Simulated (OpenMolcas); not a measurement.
## Run report: Pr⁴⁺, multiconfigurational calculation

- system: Pr⁴⁺, among 6 point charges of −1.5 e at 3 Å, tetragonal octahedron (D4h), axial distortion 0.95, whose field is part of the energies.
- method: state-averaged CASSCF, active space 1 electron in the shell 4f, basis ANO-RCC-VDZP, DKH2 scalar Hamiltonian, spin-orbit coupling by RASSI with atomic mean-field integrals (OpenMolcas)

### Input
```
&GATEWAY
Coord
1

Pr 0.0 0.0 0.0
Basis=ANO-RCC-VDZP
Group=XYZ
NoMove
AngMom=0.0 0.0 0.0
AMFI
XField
3 Angstrom 0
3.000000 0.000000 0.000000 -1.500000
0.000000 3.000000 0.000000 -1.500000
0.000000 0.000000 2.850000 -1.500000
&SEWARD
&RASSCF
FileOrb=start.orb
Symmetry=2
Spin=2
nActEl=1 0 0
Inactive=15 12
Ras2=0 7
CIRoot=7 7 1
SDav=7
CIMx=300
Iter=120 100
PrWF=0.3
OrbListing=Nothing
MaxOrb=0
>>> COPY $Project.JobIph JOB001
&RASSI
NrOfJobIphs=1 7
1 2 3 4 5 6 7
IphNames
JOB001
EJob
SpinOrbit
DIPRint=1.0
SOCoupling=1000.0
Subsets=2
Property=9
'ANGMOM' 1 'ANGMOM' 2 'ANGMOM' 3 'MLTPL  1' 1 'MLTPL  1' 2 'MLTPL  1' 3
'AMFI' 1 'AMFI' 2 'AMFI' 3
SOProperty=3
'ANGMOM' 1 'ANGMOM' 2 'ANGMOM' 3
```

The file start.orb holds starting orbitals from an earlier step. A driver script formed the levels outside the program, from RASSI's spin-orbit matrix and the active-space energies, averaged over the components of each term or state.

Launched with:
```bash
OMP_NUM_THREADS=1 MOLCAS_MEM=2252 MOLCAS_PROJECT=a pymolcas a.inp > a.log  # once for each step of the input, in one work folder
```

### Output (extracts)
```
--- SEWARD ---
Basis set label: PR.ANO-RCC...7S6P4D2F1G.

      Electronic valence basis set:
      ------------------
      Associated Effective Charge  59.000000 au
      Associated Actual Charge     59.000000 au
      Nuclear Model: Point charge

      Shell  nPrim  nBasis  Cartesian Spherical Contaminant
         s      25       7        X
         p      22       6        X
         d      15       4                 X
         f      11       2                 X
         g       4       1                 X
                  Relativistic Douglas-Kroll-Hess integrals:
                    - DKH order of Hamiltonian: 2
                    - DKH order of Properties : 0
                  Atomic mean-field integrals
--- RASSCF ---
Wave function specifications:
      -----------------------------

      Number of closed shell electrons          54
      Number of electrons in active shells       1
      Max number of holes in RAS1 space          0
      Max nr of electrons in RAS3 space          0
      Number of inactive orbitals               27
      Number of active orbitals                  7
      Number of secondary orbitals              34
      Spin quantum number                      0.5
      State symmetry                             2
Orbital specifications:
      -----------------------

      Symmetry species                           1   2
                                                ag  au
      Frozen orbitals                            0   0
      Inactive orbitals                         15  12
      Active orbitals                            0   7
      RAS1 orbitals                              0   0
      RAS2 orbitals                              0   7
      RAS3 orbitals                              0   0
      Secondary orbitals                        21  13
      Deleted orbitals                           0   0
      Number of basis functions                 36  32
      Number of CSFs                             7
      Number of root(s) required                 7
      Iter CI   SX   CI       RASSCF       Energy    max ROT     max BLB   max BLB  Level Ln srch  Step   QN
          iter iter root      energy       change     param      element    value   shift minimum  type update
 Nr of preliminary CI iterations:   1
      Total energies have been shifted. Add                -9000.00 au
        1   1    7    0  -233.25902798    0.00E+00   1.77E-01*  12  25 2 -4.54E-01*  0.00   0.00    SX    NO
        2   1    6    0  -233.55425854   -2.95E-01*  7.14E-02   11  24 1  8.94E-02*  0.07   0.00    SX    NO
        3   1    6    0  -233.56378198   -9.52E-03* -3.23E-02   12  25 2 -1.72E-02*  0.00   0.00    SX    NO
        4   1    5    0  -233.56474948   -9.67E-04*  1.65E-02   11  24 1  8.12E-03*  0.04   0.00    SX    NO
        5   1    5    0  -233.56490742   -1.58E-04* -1.27E-02   10  23 1 -3.18E-03*  0.02   0.64    QN   YES
        6   1    5    0  -233.56497658   -6.92E-05* -4.53E-03   12  25 1 -7.90E-04*  0.03   0.88    QN   YES
        7   1    5    0  -233.56498026   -3.68E-06* -1.80E-03   11  24 1  8.15E-04*  0.03   0.60    LS   YES
        8   1    4    0  -233.56498326   -2.99E-06*  6.35E-04   11  24 1  2.07E-04*  0.03   1.01    QN   YES
        9   1    4    0  -233.56498350   -2.42E-07* -1.49E-04   12  16 2  6.68E-05   0.03   0.98    QN   YES
       10   1    4    0  -233.56498350   -5.89E-09  -5.59E-05   12  16 2  3.14E-05   0.03   0.89    QN   YES
      Convergence after 10 iterations
       11   1    4    0  -233.56498351   -3.56E-09  -5.59E-05    7  23 2 -2.29E-06   0.03   0.89    QN   YES
      Natural orbitals and occupation numbers for root  1
      sym 2:   0.000000   1.000000  -0.000000  -0.000000  -0.000000   0.000000   0.000000
      Natural orbitals and occupation numbers for root  2
      sym 2:   1.000000   0.000000  -0.000000   0.000000  -0.000000  -0.000000   0.000000
      Natural orbitals and occupation numbers for root  3
      sym 2:   0.000000   0.000000   0.000000   0.000000   0.000000  -0.000000   1.000000
::    RASSCF root number  1 Total energy:  -9233.56570362
::    RASSCF root number  2 Total energy:  -9233.56535399
::    RASSCF root number  3 Total energy:  -9233.56535399
::    RASSCF root number  4 Total energy:  -9233.56518961
::    RASSCF root number  5 Total energy:  -9233.56456464
::    RASSCF root number  6 Total energy:  -9233.56456464
::    RASSCF root number  7 Total energy:  -9233.56415406
--- RASSI ---
SPIN-FREE ENERGIES:
  (Shifted by EMIN (a.u.) =      -9233.5657036250)

 SF State       Relative EMIN(au)   Rel lowest level(eV)    D:o, cm**(-1)      L_eff

     1             0.0000000000        0.0000000000              0.0000         3.0
     2             0.0003496377        0.0095141269             76.7366         3.0
     3             0.0003496377        0.0095141269             76.7366         3.0
     4             0.0005140168        0.0139871100            112.8137         3.0
     5             0.0011389883        0.0309934502            249.9790         3.0
     6             0.0011389883        0.0309934502            249.9790         3.0
     7             0.0015495624        0.0421657416            340.0896         3.0
     Dipole printing threshold changed to   1.00000000E+00
Eigenvalues of complex Hamiltonian:
   -----------------------------------
  (Shifted by EMIN (a.u.) =      -9233.5657036250)

 SO State       Relative EMIN(au)   Rel lowest level(eV)    D:o, cm**(-1)     J-value

     1            -0.0079440649        0.0000000000              0.0000         1.6
     2            -0.0079440649        0.0000000000              0.0000         1.6
     3            -0.0075420957        0.0109381384             88.2220         1.8
     4            -0.0075420957        0.0109381384             88.2220         1.8
     5            -0.0069300928        0.0275915851            222.5411         2.5
     6            -0.0069300928        0.0275915851            222.5411         2.5
     7             0.0063546109        0.3890867885           3138.1966         2.7
     8             0.0063546109        0.3890867885           3138.1966         2.7
     9             0.0065480407        0.3943502809           3180.6495         1.5
    10             0.0065480407        0.3943502809           3180.6495         1.5
    11             0.0070436410        0.4078362526           3289.4212         3.2
    12             0.0070436410        0.4078362526           3289.4212         3.2
    13             0.0075107920        0.4205480798           3391.9490         3.4
    14             0.0075107920        0.4205480798           3391.9490         3.4
Weights of the five most important spin-orbit-free states for each spin-orbit state.

 SO State  Total energy (au)           Spin-free states, spin, and weights
 -------------------------------------------------------------------------------------------------------
    1        -0.007944       1 0.5  0.3597    3 0.5  0.3003    2 0.5  0.3003    4 0.5  0.0317    5 0.5  0.0040
    2        -0.007944       1 0.5  0.3597    3 0.5  0.3003    2 0.5  0.3003    4 0.5  0.0317    5 0.5  0.0040
    3        -0.007542       4 0.5  0.4025    5 0.5  0.1576    6 0.5  0.1576    2 0.5  0.0970    3 0.5  0.0970
    4        -0.007542       4 0.5  0.4025    5 0.5  0.1576    6 0.5  0.1576    2 0.5  0.0970    3 0.5  0.0970
    5        -0.006930       7 0.5  0.4116    6 0.5  0.2595    5 0.5  0.2595    3 0.5  0.0347    2 0.5  0.0347
    6        -0.006930       7 0.5  0.4116    6 0.5  0.2595    5 0.5  0.2595    3 0.5  0.0347    2 0.5  0.0347
    7         0.006355       1 0.5  0.5305    4 0.5  0.2660    2 0.5  0.0920    3 0.5  0.0920    6 0.5  0.0097
    8         0.006355       1 0.5  0.5305    4 0.5  0.2660    2 0.5  0.0920    3 0.5  0.0920    6 0.5  0.0097
    9         0.006548       3 0.5  0.4639    2 0.5  0.4639    6 0.5  0.0269    5 0.5  0.0269    7 0.5  0.0183
   10         0.006548       3 0.5  0.4639    2 0.5  0.4639    6 0.5  0.0269    5 0.5  0.0269    7 0.5  0.0183
   11         0.007044       5 0.5  0.3287    6 0.5  0.3287    4 0.5  0.2997    1 0.5  0.0216    2 0.5  0.0106
   12         0.007044       5 0.5  0.3287    6 0.5  0.3287    4 0.5  0.2997    1 0.5  0.0216    2 0.5  0.0106
```

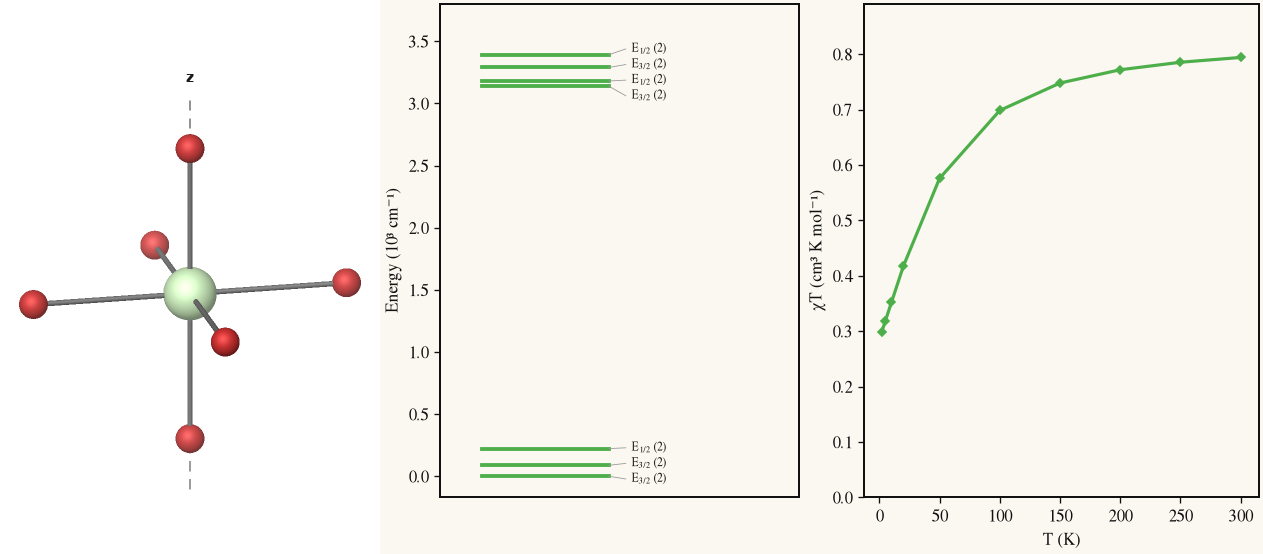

**Figure 1.** Pr⁴⁺ (4f) among 6 point charges of −1.5 e at 3 Å, arranged as: tetragonal octahedron (D4h), axial distortion 0.95, with its levels and susceptibility. Labels give the representation in O, Td, D4 or D3 as the site allows (double group for half-integer spin) where it could be assigned and, in brackets, the degeneracy; spin-free states, where drawn, share the zero of the spin-orbit levels. Powder susceptibility by Van Vleck's formula. The ground level is E₃/₂, a Kramers doublet, 100 % from states of spin multiplicity 2, effective J = 2.50, with |mJ| = 5/2 the largest share (58 %). Its principal g values are 1.45, 1.87 and 1.87. The next level lies at 88 cm⁻¹ (E₃/₂). The lowest J multiplet spreads over 223 cm⁻¹. χT is 0.299 cm³ K mol⁻¹ at 2 K and 0.794 at 300 K, an effective moment of 2.52 μB.

### Results in brief

```
                                 quantity                                                                  value
                                  outcome                                                              converged
      energy of the lowest spin-free term                                                    −9233.56570 hartree
    energy of the lowest spin-orbit level                                                    −9233.57365 hartree
largest spread among components of a term                                                               0.0 cm⁻¹
                                 hardware  1 thread of Arm Neoverse V1, 112 GiB of memory available, shared host
                                wall time                                                                  2.3 s
```

### Remarks

Caveats: point charges have no covalency.
